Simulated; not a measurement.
**C17H40Si17 (charge +1): single-point calculation**

System: C17H40Si17 (Si17C17 wurtzite off sphere), charge +1, multiplicity 2.
Method: UKS PBE-D4/def2-SVP.

The geometry comes from this level: PBE-D4/def2-SVP.

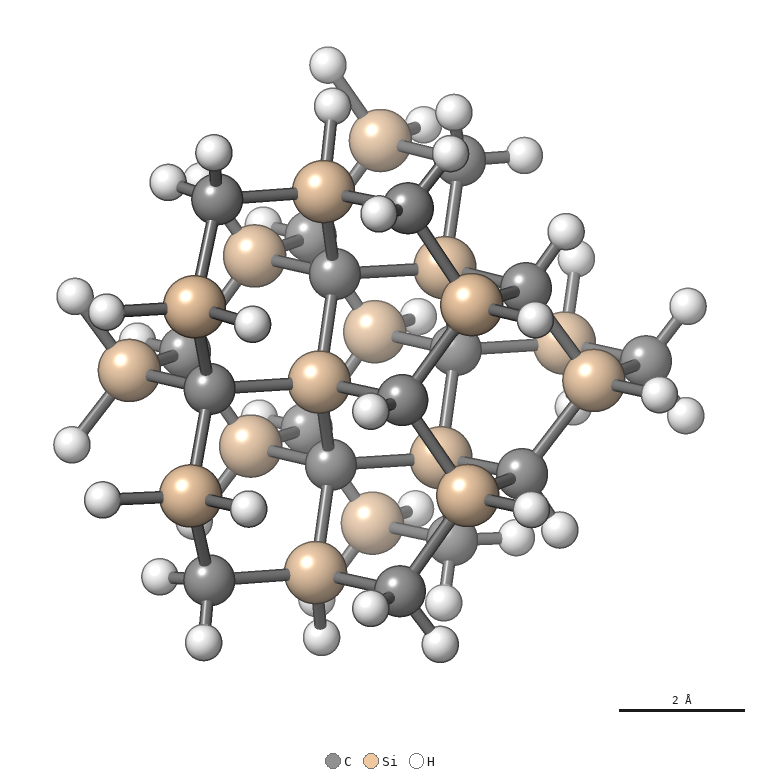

**Figure 1.** The structure (ball-and-stick view, seen at a tilt). Bond lengths as drawn: C–H 1.11 Å, C–Si 1.89 to 1.91 Å and H–Si 1.51 Å.

### The input
```yaml
crystal:
  periodic: [false, false, false]
  atoms:
    - {symbol: C, position_ang: [-1.132736, -4.243749, -0.238811]}
    - {symbol: Si, position_ang: [-2.717741, -3.350062, 0.266212]}
    - {symbol: Si, position_ang: [-2.659870, -1.534595, -2.241178]}
    - {symbol: C, position_ang: [-2.682003, -1.547252, -0.330570]}
    - {symbol: Si, position_ang: [-4.260575, -0.675685, 0.266100]}
    - {symbol: C, position_ang: [-4.240767, 1.143710, -0.239228]}
    - {symbol: Si, position_ang: [0.434119, -3.339625, 0.318270]}
    - {symbol: C, position_ang: [0.506056, -3.316400, 2.220559]}
    - {symbol: Si, position_ang: [0.453829, -1.529692, -2.239266]}
    - {symbol: C, position_ang: [-1.109227, -0.640056, -2.852402]}
    - {symbol: C, position_ang: [0.437915, -1.544517, -0.333018]}
    - {symbol: Si, position_ang: [-1.120148, -0.646107, 0.312365]}
    - {symbol: Si, position_ang: [0.441122, -1.543340, 2.878589]}
    - {symbol: C, position_ang: [-1.089011, -0.627872, 2.223553]}
    - {symbol: Si, position_ang: [-1.096759, 1.158499, -2.239585]}
    - {symbol: C, position_ang: [-1.117819, 1.152307, -0.333340]}
    - {symbol: Si, position_ang: [-2.673779, 2.047755, 0.317627]}
    - {symbol: Si, position_ang: [-1.115455, 1.155145, 2.878266]}
    - {symbol: C, position_ang: [-2.617724, 2.098929, 2.219907]}
    - {symbol: Si, position_ang: [3.569412, -1.547085, -2.214314]}
    - {symbol: C, position_ang: [2.018925, -0.646980, -2.847742]}
    - {symbol: C, position_ang: [3.531893, -1.539222, -0.311846]}
    - {symbol: Si, position_ang: [1.990150, -0.642770, 0.328202]}
    - {symbol: C, position_ang: [1.967314, -0.616766, 2.239855]}
    - {symbol: Si, position_ang: [1.997342, 1.151871, -2.239883]}
    - {symbol: C, position_ang: [0.451085, 2.071173, -2.848031]}
    - {symbol: C, position_ang: [1.992865, 1.149608, -0.332698]}
    - {symbol: Si, position_ang: [0.439817, 2.044670, 0.327890]}
    - {symbol: Si, position_ang: [2.019435, 1.165264, 2.879381]}
    - {symbol: C, position_ang: [0.450798, 2.012227, 2.239538]}
    - {symbol: Si, position_ang: [0.448795, 3.864100, -2.214890]}
    - {symbol: C, position_ang: [0.435456, 3.827990, -0.312418]}
    - {symbol: Si, position_ang: [3.545494, 2.045446, 0.299894]}
    - {symbol: C, position_ang: [3.554356, 2.050653, 2.202905]}
    - {symbol: H, position_ang: [-1.128347, -5.265364, 0.199296]}
    - {symbol: H, position_ang: [-1.120317, -4.362361, -1.343436]}
    - {symbol: H, position_ang: [-3.935198, -4.039203, -0.298890]}
    - {symbol: H, position_ang: [-2.848710, -3.384094, 1.770623]}
    - {symbol: H, position_ang: [-2.685190, -2.947596, -2.773910]}
    - {symbol: H, position_ang: [-3.895780, -0.849358, -2.774074]}
    - {symbol: H, position_ang: [-5.466559, -1.384743, -0.298975]}
    - {symbol: H, position_ang: [-4.355644, -0.771869, 1.770523]}
    - {symbol: H, position_ang: [-4.337246, 1.213562, -1.343869]}
    - {symbol: H, position_ang: [-5.123005, 1.658993, 0.198718]}
    - {symbol: H, position_ang: [1.640706, -4.058187, -0.237949]}
    - {symbol: H, position_ang: [-0.335236, -3.910003, 2.637925]}
    - {symbol: H, position_ang: [1.445869, -3.790123, 2.576850]}
    - {symbol: H, position_ang: [0.450801, -2.946627, -2.768922]}
    - {symbol: H, position_ang: [-1.113145, -0.642519, -3.965544]}
    - {symbol: H, position_ang: [0.423367, -1.543440, 4.389062]}
    - {symbol: H, position_ang: [-1.995076, -1.150465, 2.604155]}
    - {symbol: H, position_ang: [-2.324741, 1.865303, -2.769438]}
    - {symbol: H, position_ang: [-2.691934, 3.451823, -0.239023]}
    - {symbol: H, position_ang: [-1.124644, 1.140089, 4.388739]}
    - {symbol: H, position_ang: [-3.552799, 1.667986, 2.637363]}
    - {symbol: H, position_ang: [-2.557227, 3.149710, 2.575980]}
    - {symbol: H, position_ang: [3.581227, -2.961558, -2.737606]}
    - {symbol: H, position_ang: [4.804874, -0.848174, -2.723270]}
    - {symbol: H, position_ang: [2.022024, -0.652354, -3.960804]}
    - {symbol: H, position_ang: [3.535151, -2.580717, 0.071962]}
    - {symbol: H, position_ang: [4.439877, -1.038818, 0.084447]}
    - {symbol: H, position_ang: [2.873108, -1.153415, 2.601417]}
    - {symbol: H, position_ang: [3.232555, 1.864340, -2.744353]}
    - {symbol: H, position_ang: [0.448082, 2.076390, -3.961094]}
    - {symbol: H, position_ang: [2.042489, 1.178745, 4.389613]}
    - {symbol: H, position_ang: [0.439740, 3.065070, 2.600882]}
    - {symbol: H, position_ang: [-0.768784, 4.583256, -2.739303]}
    - {symbol: H, position_ang: [1.673282, 4.582740, -2.722906]}
    - {symbol: H, position_ang: [-0.465030, 4.351815, 0.070689]}
    - {symbol: H, position_ang: [1.322639, 4.363978, 0.084440]}
    - {symbol: H, position_ang: [4.779541, 1.361110, -0.233792]}
    - {symbol: H, position_ang: [3.570579, 3.456281, -0.233875]}
    - {symbol: H, position_ang: [4.468864, 1.548355, 2.584271]}
    - {symbol: H, position_ang: [3.577286, 3.093821, 2.584173]}
basis:
  gaussian: {orbitals: def2-SVP, fitting: {mean_field: def2-universal-jkfit}, initial_orbitals: start.molden}
total_charge: 1
magnetization: {spin_polarized: true, initial_magnetization: 1}
hamiltonian: {xc: pbe, dispersion: d4}
scf: {omitted_lower_state_checks: [starts]}
output: {orbitals: {seedname: orbitals}}
```

Machine: 4 CPU threads and a GPU, shared host.

Launch command:
```bash
dft run in.yaml --threads 4 --pin off --events-out ev --progress --plain --max-ram 46080MiB --backend cuda --devices 0, --max-vram 37GiB
```

### The program's output
```
Functional definition: PBE
  name "PBE"
  cite "Perdew, Burke & Ernzerhof, Phys. Rev. Lett. 77, 3865 (1996) doi:10.1103/PhysRevLett.77.3865"
  parent pbe
  parameter kappa = 0.804
  parameter beta = 0.06672455060314922
  exchange = pbe_x(kappa = kappa, mu = beta*pi^2/3)
  correlation = pbe_c(beta = beta)
these checks for a lower state are left out or cut short: starts
4171 factors; integrals over basis functions are off by at most 3.0e-1 eV
mean field evaluation 1: about -152057.3369 eV, gradient 1.2e1 eV
mean field evaluation 2: about -152057.9197 eV, gradient 5.7e-1 eV
mean field evaluation 4: about -152057.8606 eV, gradient 3.7e-2 eV
mean field evaluation 8: about -152057.8606 eV, gradient 1.7e-5 eV
mean field -152057.86061932 eV, -5588.0233092401 hartree, gradient 8.4e-6 eV, S^2 0.750741; 0 other end points of the search recorded, 0 dependent functions left out
reference -152057.86070822 eV, -5588.0233125072 hartree; 190, 189 occupied and 554, 555 virtual orbitals, 4171 factors
Total energy: -152063.71549973 eV, -5588.2384721268 hartree
Checks for a lower state left out: starts
```

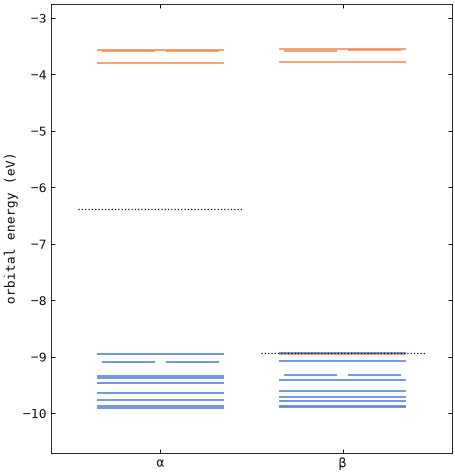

**Figure 2.** Orbital energies near the frontier for α and β spins; the dotted line parts filled from empty levels, and levels within 0.02 eV of each other stand side by side. α: highest filled −8.96 eV, lowest empty −3.79 eV, 5.17 eV apart; β: highest filled −8.92 eV, lowest empty −8.95 eV, −0.03 eV apart.

### Summary

| quantity | value |
| --- | --- |
| outcome | converged |
| total energy | −152063.7155 eV |
| mean-field energy | −152057.8607 eV |
| dispersion energy | −5.8548 eV |
| ⟨S²⟩ | 0.751 |
| SCF solution under orbital rotations | stable |
| HOMO (either spin) | −8.92 eV |
| LUMO (either spin) | −8.95 eV |
| wall time | 16 s (CPU time 23 s) |
| peak memory | 1.5 GiB |

Hardware: one NVIDIA H100 GPU, with 4 threads of AMD EPYC 7R13. The machine and GPU were shared with other jobs. The program was a development build.
